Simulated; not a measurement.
# Spin waves in K₂NiO₂

K₂NiO₂ in the tetragonal space group I4/mmm; a = 3.953 Å and c = 12.838 Å. Magnons computed with PBEsol with a Hubbard term (U − J = 6.0 eV on Ni, a chosen value on which the result depends), from exchange couplings between the atomic moments.

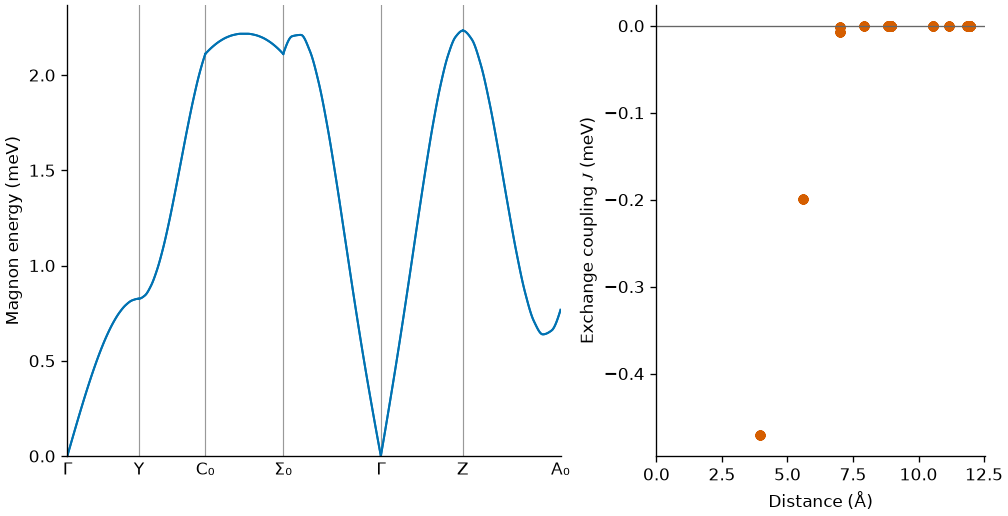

The order computed is antiferromagnetic, with moments of 1.33 μB on Ni. It is the lowest of the few orders that were tried for this material, which needn't be the order found in nature. Two branches, one for each magnetic atom of the cell and coinciding, reach up to 2.2 meV, at Z. From Γ towards Y the energy starts out roughly in proportion to the wavevector, as it should in an antiferromagnet. The right-hand panel shows the strongest couplings. The largest, −0.5 meV between Ni atoms 3.95 Å apart, favours antiparallel moments. Energies are minus the sum of J e·e′ over all pairs, each counted twice, with unit vectors e. The energy of a magnon is set by couplings divided by the moment that turns. Here that is 2.0 μB an atom, more than the 1.3 μB inside the region counted as the atom: part of the spin density lies outside it. The path runs in the Brillouin zone of the magnetic cell, which is smaller than that of the crystal. The calculation knows no magnetic anisotropy, which would open a small gap at Γ.

Run time: 35 min on 4 threads of Arm Neoverse V2, shared host (SCF, exchange couplings and bands, from a saved state, PBEsol+U, spin-polarised, K2NiO2, 10 atoms, k-mesh 10×10×5, cutoff 420 eV). The earlier runs whose files it reads are not counted.
